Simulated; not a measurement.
# TiAl₃: a superstructure and its bands

TiAl₃, tetragonal, space group I4/mmm (No. 139), a = 3.822 Å and c = 8.561 Å. Its primitive cell is four times as large as that of a simpler lattice with one atom a cell, if the elements that take turns on its sites are counted as one. Each dot is a state; its area is the share of a small-cell state that it holds at that k. Taken from a PBE calculation by the program (a plane-wave cutoff of 420 eV and 12 × 12 × 12 k-points). Zero is the Fermi level. Labels are those of the small cell's zone, taken as ideal and cubic; the true cell is far from cubic, so points that a cubic lattice makes alike can differ here.

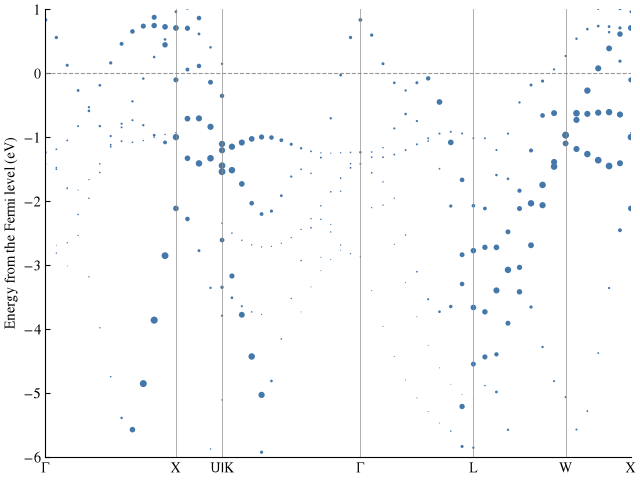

Levels that hold at least 0.8 of a state, those at one energy counted together, carry 7 % of the filled weight down to −5.0 eV, fragments under one half 37 %. Parts of the simple lattice's bands survive, others are split by the order. Deeper bands aren't counted, and may be mixed less or more.

Spin–orbit coupling is left out. Whether TiAl₃ takes this structure at room conditions isn't tested here.

The run (SCF, states at listed k-points, bands and DOS, PBE, TiAl3, 4 atoms, k-mesh 12×12×12, cutoff 420 eV, dense mesh 18×18×18) took 29 s on 2 threads of Arm Neoverse N1, shared host.
